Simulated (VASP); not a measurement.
# A VASP study of Calcium (PBEsol): structure first, properties next

Aim: relax Calcium, then compute properties on the relaxed cell. The steps: relaxing cell and atoms (PBEsol), second relaxation, single point with fields (PBEsol), bands along the symmetry lines (PBEsol), total and projected DOS (PBEsol) and independent-particle dielectric function (PBEsol). The start is a cell from a database of measured crystal structures.

Method: PBEsol; plane waves and PAW (Ca_sv), in VASP 6.6.1.

## Step 1: The starting structure

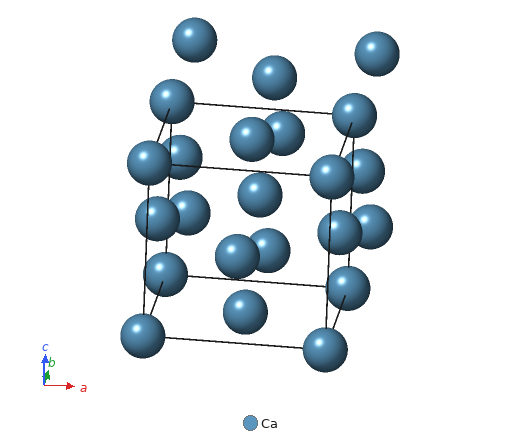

Start, viewed slightly off an axis; calcium blue. 1×2×1 cells are drawn. This picture shows the conventional cell, with its axes. Some periodic images of atoms are drawn too.

As a file:

```cif
data_structure
_symmetry_space_group_name_H-M 'P 1'
_symmetry_Int_Tables_number 1
_cell_length_a 3.9516
_cell_length_b 3.9516
_cell_length_c 3.9516
_cell_angle_alpha 60.000
_cell_angle_beta 60.000
_cell_angle_gamma 60.000
_cell_volume 43.63
loop_
_atom_site_label
_atom_site_type_symbol
_atom_site_fract_x
_atom_site_fract_y
_atom_site_fract_z
_atom_site_occupancy
Ca1 Ca 0.00000 0.00000 0.00000 1
```

## Step 2: Relaxing cell and atoms (PBEsol)

The start need not lie at this functional's minimum. ISIF = 3 frees volume, shape and positions, and EDIFFG sets the threshold on forces and stress at which the search stops. PBEsol restores the gradient expansion of exchange and is tuned for the cells of solids.

The input, INCAR:

```
SYSTEM = Ca
PREC = Accurate
ENCUT = 400
EDIFF = 1E-06
NELM = 100
ISMEAR = 1
SIGMA = 0.2
LREAL = .FALSE.
ALGO = Normal
GGA = PS
NBANDS = 11
LORBIT = 11
LWAVE = .FALSE.
LCHARG = .FALSE.
KPAR = 2
IBRION = 2
NSW = 60
ISIF = 3
EDIFFG = -0.01
```

The input, POSCAR:

```
Ca
1.0
    0.0000000000      2.7942000000      2.7942000000
    2.7942000000      0.0000000000      2.7942000000
    2.7942000000      2.7942000000      0.0000000000
Ca
1
Direct
    0.0000000000      0.0000000000      0.0000000000
```

The input, KPOINTS:

```
Automatic mesh
0
Gamma
6 6 6
0 0 0
```

Potentials, in the order of the species: Ca_sv (PBE family, release 64).

Run with:

```sh
> mpirun -np 2 vasp_std
```

What it wrote:

```text
[banner, memory and clock lines left out]
running    2 mpi-ranks, on    1 nodes
 distrk:  each k-point on    1 cores,    2 groups
 distr:  one band on    1 cores,    1 groups

 POSCAR found type information on POSCAR Ca
 POSCAR found :  1 types and       1 ions
|                                                                             |
|               ----> ADVICE to this user running VASP <----                  |
|                                                                             |
|     You enforced a specific xc type in the INCAR file but a different       |
|     [... a line on the potential file left out ...]
|     I HOPE YOU KNOW WHAT YOU ARE DOING!                                     |
|                                                                             |

 LDA part: xc-table for (Slater+PW92), standard interpolation
 POSCAR, INCAR and KPOINTS ok, starting setup
 FFT: planning ... GRIDC
 FFT: planning ... GRID_SOFT
 FFT: planning ... GRID
 WAVECAR not read
 entering main loop
       N       E                     dE             d eps       ncg     rms          rms(c)
DAV:   1     0.552465501625E+02    0.55247E+02   -0.44612E+03   360   0.675E+02
DAV:   2    -0.795775972270E+00   -0.56042E+02   -0.55487E+02   394   0.189E+02
DAV:   3    -0.201866100884E+01   -0.12229E+01   -0.12104E+01   507   0.282E+01
DAV:   4    -0.210556465809E+01   -0.86904E-01   -0.85276E-01   459   0.545E+00
DAV:   5    -0.210712221525E+01   -0.15576E-02   -0.15575E-02   485   0.642E-01    0.237E+00
DAV:   6    -0.210226854518E+01    0.48537E-02   -0.77514E-03   420   0.102E+00    0.143E+00
DAV:   7    -0.209984350023E+01    0.24250E-02   -0.14381E-02   370   0.143E+00    0.935E-02
DAV:   8    -0.209968744513E+01    0.15606E-03   -0.10922E-03   428   0.284E-01    0.174E-02
DAV:   9    -0.209969386626E+01   -0.64211E-05   -0.79542E-05   494   0.680E-02    0.440E-03
DAV:  10    -0.209969437360E+01   -0.50734E-06   -0.47948E-06   482   0.209E-02
   1 F= -.20996944E+01 E0= -.20950682E+01  d E =-.209969E+01
 curvature:   0.00 expect dE= 0.000E+00 dE for cont linesearch  0.000E+00
 trial: gam= 0.00000 g(F)=  0.110E-61 g(S)=  0.154E-01 ort = 0.000E+00 (trialstep = 0.100E+01)
 search vector abs. value=  0.154E-01
 bond charge predicted
       N       E                     dE             d eps       ncg     rms          rms(c)
DAV:   1    -0.228584963639E+01   -0.18616E+00   -0.47998E+00   419   0.219E+01    0.261E+00
DAV:   2    -0.214219554466E+01    0.14365E+00   -0.42342E-01   416   0.659E+00    0.132E+00
DAV:   3    -0.210657151638E+01    0.35624E-01   -0.27201E-01   509   0.401E+00    0.506E-01
DAV:   4    -0.210671089900E+01   -0.13938E-03   -0.89851E-03   433   0.991E-01    0.229E-01
DAV:   5    -0.211042592459E+01   -0.37150E-02   -0.47603E-03   595   0.398E-01    0.639E-02
DAV:   6    -0.211029881302E+01    0.12711E-03   -0.20335E-04   499   0.129E-01    0.277E-02
DAV:   7    -0.211039114040E+01   -0.92327E-04   -0.18078E-04   532   0.592E-02    0.139E-02
DAV:   8    -0.211039132985E+01   -0.18945E-06   -0.77592E-06   443   0.241E-02
   2 F= -.21103913E+01 E0= -.21063469E+01  d E =-.106970E-01
 trial-energy change:   -0.010697  1 .order   -0.010636   -0.015440   -0.005833
 step:   1.5732(harm=  1.6073)  dis= 0.00000  next Energy=    -2.112075 (dE=-0.124E-01)
 bond charge predicted
       N       E                     dE             d eps       ncg     rms          rms(c)
DAV:   1    -0.217223764067E+01   -0.61847E-01   -0.16322E+00   432   0.129E+01    0.155E+00
DAV:   2    -0.212223359922E+01    0.50004E-01   -0.14168E-01   405   0.378E+00    0.759E-01
DAV:   3    -0.211060624240E+01    0.11627E-01   -0.91156E-02   512   0.229E+00    0.294E-01
DAV:   4    -0.211077499450E+01   -0.16875E-03   -0.26359E-03   419   0.537E-01    0.145E-01
DAV:   5    -0.211215772071E+01   -0.13827E-02   -0.20404E-03   617   0.268E-01    0.238E-02
DAV:   6    -0.211211584019E+01    0.41881E-04   -0.24442E-05   411   0.532E-02    0.158E-02
DAV:   7    -0.211213852892E+01   -0.22689E-04   -0.59346E-05   573   0.330E-02    0.864E-03
DAV:   8    -0.211213774216E+01    0.78676E-06   -0.11716E-06   337   0.125E-02
   3 F= -.21121377E+01 E0= -.21084941E+01  d E =-.124434E-01
 curvature:  -0.80 expect dE=-0.902E-06 dE for cont linesearch -0.902E-06
 trial: gam=-0.00847 g(F)=  0.374E-62 g(S)=  0.113E-05 ort = 0.132E-03 (trialstep = 0.111E+01)
 search vector abs. value=  0.182E-09
 reached required accuracy - stopping structural energy minimisation
```

The job ended after 8.2 s (2 MPI ranks of Intel Xeon Platinum 8488C (Sapphire Rapids), shared host; peak memory 0.27 GiB; 15 s of CPU time).

Lines that name or quote the potential files are left out of all logs, and their timing lines are given in words.

From OUTCAR (step 2):

```text
ion  position               nearest neighbor table
   1  0.000  0.000  0.000-

  LATTYP: Found a face centered cubic cell.
 ALAT       =     5.5884000000

 Subroutine GETGRP returns: Found 48 space group operations
 (whereof 48 operations were pure point group operations)

The static configuration has the point symmetry O_h .

 Found     16 irreducible k-points:

   k-points           NKPTS =     16   k-points in BZ     NKDIM =     16   number of bands    NBANDS=     11

   dimension x,y,z NGX =    28 NGY =   28 NGZ =   28
   dimension x,y,z NGXF=    56 NGYF=   56 NGZF=   56

   ENCUT  =  400.0 eV  29.40 Ry    5.42 a.u.   6.44  6.44  6.44*2*pi/ulx,y,z

   NELECT =      10.0000    total number of electrons

 k-points in reciprocal lattice and weights: Automatic mesh
   0.00000000  0.00000000  0.00000000       0.005
   0.16666667  0.00000000  0.00000000       0.037
   0.33333333  0.00000000  0.00000000       0.037
   0.50000000  0.00000000  0.00000000       0.019
   0.16666667  0.16666667  0.00000000       0.028
   0.33333333  0.16666667  0.00000000       0.111
   0.50000000  0.16666667  0.00000000       0.111
  -0.33333333  0.16666667  0.00000000       0.111
  -0.16666667  0.16666667  0.00000000       0.056
[...]
-0.33333333  0.33333333  0.16666667       0.111
  -0.33333333  0.50000000  0.16666667       0.056

 average (electrostatic) potential at core
       1 -48.4924

 E-fermi :   2.0975

 k-point     1 :       0.0000    0.0000    0.0000
  band No.  band energies     occupation
      1     -39.6773      2.00000
      2     -20.6641      2.00000
      3     -20.6641      2.00000
      4     -20.6641      2.00000
      5      -2.0490      2.00000
      6       4.4438     -0.00000
      7       4.4438     -0.00000
      8       4.4438     -0.00000
      9       5.5786     -0.00000
     10       5.5786     -0.00000
    ...

 k-point     2 :       0.1667    0.0000    0.0000
  band No.  band energies     occupation
      1     -39.6731      2.00000
      2     -20.7058      2.00000
      3     -20.6697      2.00000
      4     -20.6697      2.00000
      5      -1.5648      2.00000
      6       3.9603     -0.00000
      7       4.5844     -0.00000
      8       4.5844     -0.00000
      9       5.4823     -0.00000
     10       5.4823     -0.00000
    ...

 k-point     3 :       0.3333    0.0000    0.0000
  band No.  band energies     occupation
      1     -39.6646      2.00000
      2     -20.7881      2.00000
      3     -20.6810      2.00000
      4     -20.6810      2.00000
      5      -0.2662      2.00000
      6       2.9568     -0.00000
      7       4.4758     -0.00000
      8       4.4758     -0.00000
      9       5.8782     -0.00000
     10       5.8782     -0.00000
    ...

  Total       -0.0027899     -0.0027899     -0.0027899      0.0000000      0.0000000      0.0000000
  in kB       -0.1104590     -0.1104590     -0.1104590      0.0000000      0.0000000      0.0000000
  external PRESSURE =      -0.1104590 kB  Pullay stress =       0.0000000 kB

  energy-cutoff  :      400.00
  volume of cell :       40.47
      direct lattice vectors                 reciprocal lattice vectors
     0.000000000  2.724935691  2.724935691    -0.183490569  0.183490569  0.183490569
     2.724935691  0.000000000  2.724935691     0.183490569 -0.183490569  0.183490569
     2.724935691  2.724935691  0.000000000     0.183490569  0.183490569 -0.183490569

 POSITION                                       TOTAL-FORCE (eV/Angst)
 -----------------------------------------------------------------------------------
      0.00000      0.00000      0.00000        -0.000000      0.000000      0.000000
 -----------------------------------------------------------------------------------
    total drift:                               -0.000000     -0.000000     -0.000000

  FREE ENERGIE OF THE ION-ELECTRON SYSTEM (eV)
  ---------------------------------------------------
  free  energy   TOTEN  =        -2.1121377422 eV

  energy  without entropy=       -2.1012066874  energy(sigma->0) =       -2.10849406

 reached required accuracy - stopping structural energy minimisation

 total charge
# of ion       s       p       d       tot
------------------------------------------
    1        2.085   5.831   0.172   8.088

[... 3 further parts left out ...]
```

The k-mesh is coarse for a metal. The PAW data sets were made with PBE, which is usual practice but a small mismatch for other functionals. The run keeps the 48 symmetry operations of its start, so it cannot find a distortion of lower symmetry.

The steps of the relaxation:

| step | energy less that of the first step (eV) | largest force (eV/Å) | pressure (GPa) | volume (Å³) |
| --- | --- | --- | --- | --- |
| 1 | 0.0000 | 0.0000 | -1.20 | 43.63 |
| 2 | -0.0107 | 0.0000 | -0.48 | 41.60 |
| 3 | -0.0124 | 0.0000 | -0.01 | 40.47 |

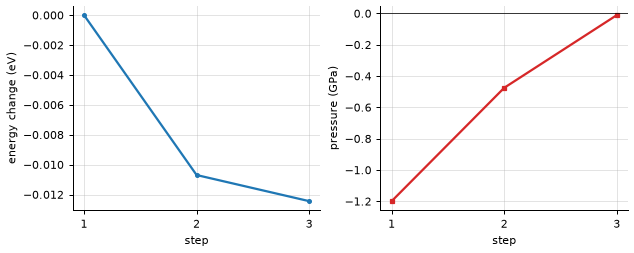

Energy and pressure along the relaxation.

```
conventional cell, symmetrised  before  after  change
                         a (Å)   5.588  5.450  -2.5 %
                         b (Å)   5.588  5.450  -2.5 %
                         c (Å)   5.588  5.450  -2.5 %
              volume (Å³/atom)   43.63  40.47  -7.3 %
```

Final coordinates:

```xyz
1
Lattice="0.0000 2.7249 2.7249 2.7249 0.0000 2.7249 2.7249 2.7249 0.0000" Properties=species:S:1:pos:R:3 pbc="T T T"
Ca    0.0000    0.0000    0.0000
```

This step gave:

```yaml
electrons: 10
bands: 11
irreducible_k_points: 16
symmetry_operations: 48
free_energy_toten: -2.112 eV
energy_at_zero_smearing: -2.108 eV
fermi_energy: 2.098 eV
pressure: -0.01105 GPa
metallic: yes
scf_cycles_over_all_ionic_steps: 26
```

It ends with forces that vanish by symmetry and a pressure of -0.01 GPa. The volume lies -7.3 % from that of the database's start, which holds the thermal and zero-point expansion of its experiment.

## Step 3: Second relaxation

A relaxation keeps the plane waves of the cell it began with, so it is repeated from the new cell, on a basis made for it.

INCAR is that of step 2.

The input, POSCAR:

```
Ca
1.0
    0.0000000000      2.7249356906      2.7249356906
    2.7249356906      0.0000000000      2.7249356906
    2.7249356906      2.7249356906      0.0000000000
Ca
1
Direct
    0.0000000000      0.0000000000      0.0000000000
```

KPOINTS is that of step 2.

Run with:

```sh
> mpirun -np 2 vasp_std
```

What it wrote:

```text
[banner, memory and clock lines left out]
running    2 mpi-ranks, on    1 nodes
 distrk:  each k-point on    1 cores,    2 groups
 distr:  one band on    1 cores,    1 groups

 POSCAR found type information on POSCAR Ca
 POSCAR found :  1 types and       1 ions
 [... a notice as in an earlier step ...]

 LDA part: xc-table for (Slater+PW92), standard interpolation
 POSCAR, INCAR and KPOINTS ok, starting setup
 FFT: planning ... GRIDC
 FFT: planning ... GRID_SOFT
 FFT: planning ... GRID
 WAVECAR not read
 entering main loop
       N       E                     dE             d eps       ncg     rms          rms(c)
DAV:   1     0.590695834386E+02    0.59070E+02   -0.45905E+03   352   0.698E+02
DAV:   2    -0.822834813289E+00   -0.59892E+02   -0.59394E+02   388   0.191E+02
DAV:   3    -0.204993935911E+01   -0.12271E+01   -0.12082E+01   484   0.275E+01
DAV:   4    -0.212247040091E+01   -0.72531E-01   -0.72140E-01   492   0.522E+00
DAV:   5    -0.212358523928E+01   -0.11148E-02   -0.11148E-02   449   0.614E-01    0.232E+00
DAV:   6    -0.211558219763E+01    0.80030E-02   -0.80373E-03   437   0.102E+00    0.139E+00
DAV:   7    -0.211159607912E+01    0.39861E-02   -0.14226E-02   370   0.141E+00    0.935E-02
DAV:   8    -0.211143325034E+01    0.16283E-03   -0.11266E-03   426   0.288E-01    0.189E-02
DAV:   9    -0.211143943451E+01   -0.61842E-05   -0.69061E-05   482   0.670E-02    0.476E-03
DAV:  10    -0.211143955151E+01   -0.11700E-06   -0.49034E-06   493   0.202E-02
   1 F= -.21114396E+01 E0= -.21077973E+01  d E =-.211144E+01
 curvature:   0.00 expect dE= 0.000E+00 dE for cont linesearch  0.000E+00
 trial: gam= 0.00000 g(F)=  0.188E-62 g(S)=  0.522E-05 ort = 0.000E+00 (trialstep = 0.100E+01)
 search vector abs. value=  0.522E-05
 reached required accuracy - stopping structural energy minimisation
```

It took 3.4 s on 2 MPI ranks; peak memory 0.27 GiB; 5.5 s of CPU time.

Parts of OUTCAR (step 3):

```text
  LATTYP: Found a face centered cubic cell.
 ALAT       =     5.4498713812

The static configuration has the point symmetry O_h .

 Found     16 irreducible k-points:

   ENCUT  =  400.0 eV  29.40 Ry    5.42 a.u.   6.28  6.28  6.28*2*pi/ulx,y,z

   NELECT =      10.0000    total number of electrons

 E-fermi :   2.0976

 k-point     1 :       0.0000    0.0000    0.0000
  band No.  band energies     occupation
      1     -39.6771      2.00000
      2     -20.6640      2.00000
      3     -20.6640      2.00000
      4     -20.6640      2.00000
      5      -2.0486      2.00000
      6       4.4442     -0.00000
      7       4.4442     -0.00000
      8       4.4442     -0.00000
      9       5.5791     -0.00000
     10       5.5791     -0.00000
    ...

 k-point     2 :       0.1667    0.0000    0.0000
  band No.  band energies     occupation
      1     -39.6729      2.00000
      2     -20.7058      2.00000
      3     -20.6697      2.00000
      4     -20.6697      2.00000
      5      -1.5644      2.00000
      6       3.9606     -0.00000
      7       4.5847     -0.00000
      8       4.5847     -0.00000
      9       5.4827     -0.00000
     10       5.4827     -0.00000
    ...

  Total       -0.0060058     -0.0060058     -0.0060058     -0.0000000     -0.0000000      0.0000000
  in kB       -0.2377855     -0.2377855     -0.2377855     -0.0000000     -0.0000000      0.0000000
  external PRESSURE =      -0.2377855 kB  Pullay stress =       0.0000000 kB

 POSITION                                       TOTAL-FORCE (eV/Angst)
 -----------------------------------------------------------------------------------
      0.00000      0.00000      0.00000         0.000000      0.000000      0.000000
 -----------------------------------------------------------------------------------
    total drift:                               -0.000000     -0.000000     -0.000000

  FREE ENERGIE OF THE ION-ELECTRON SYSTEM (eV)
  ---------------------------------------------------
  free  energy   TOTEN  =        -2.1114395515 eV

  energy  without entropy=       -2.1005128202  energy(sigma->0) =       -2.10779731

[... 8 parts as in an earlier step ...]

[... 5 further parts left out ...]
```

Little changed from the start: no atom moved by 0.005 Å and no cell edge by 0.1 %.

Numbers from this step:

| Item | Value |
| --- | --- |
| free energy (TOTEN) | -2.111 eV |
| pressure | -0.02378 GPa |
| SCF cycles over all ionic steps | 10 |

It ends with forces that vanish by symmetry and a pressure of -0.02 GPa. The volume moved by under 0.01 %: the run met its threshold at the first step.

(Part 1 of 3 ends here.)

[Lines on the potential files, build, host, timing and source positions are cut from VASP's logs without a mark.]

[Logs are printed without paths, hosts, clocks, repeated set-up lines and the standing remarks that a program may print on its own settings, such as how far it seeks lower states.]

[Hosts, paths, dates, database ids (printed as entryN), source tags and the programs' standing remarks are cut or masked in the printed files.]

[A measured line is paired with the nearest computed mode of its activity, which favours agreement.]

[In band tables of VASP the shares of atoms and orbitals are scaled to a sum of 1 inside the atoms' spheres.]
